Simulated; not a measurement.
# Relaxation around a Li interstitial in MgO

A Li interstitial in MgO, a crystal with space group Fm3̄m: charge state +1, in a supercell of 55 atoms. The atoms were relaxed with r²SCAN.

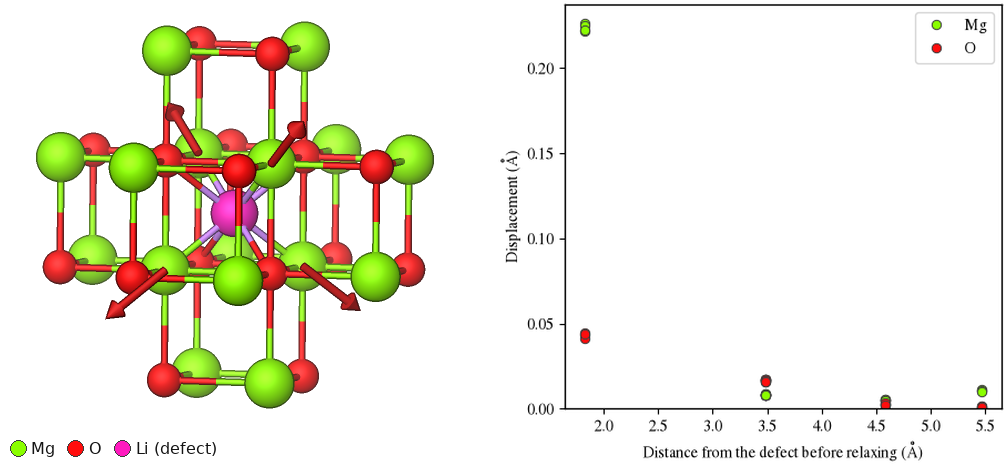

Left: the surroundings of the defect before relaxing, with arrows 7 times as long as the displacements. Right: how far each other atom moves.

The nearest neighbours of the Li atom are four O and four Mg. Some of them move toward it and others away: O from 1.82 Å to 1.78 Å; Mg from 1.82 Å to 2.04–2.05 Å. The largest displacement of another atom is 0.23 Å; beyond 4.5 Å, half the shortest distance between a defect and its periodic image, no atom moves by more than 0.02 Å.

The run (relaxation of atoms, r2SCAN, LiMg27O27, 55 atoms, charge +1, k-mesh 1×1×1, cutoff 500 eV) took 44 s on 4 threads of Arm Neoverse V2, shared host.
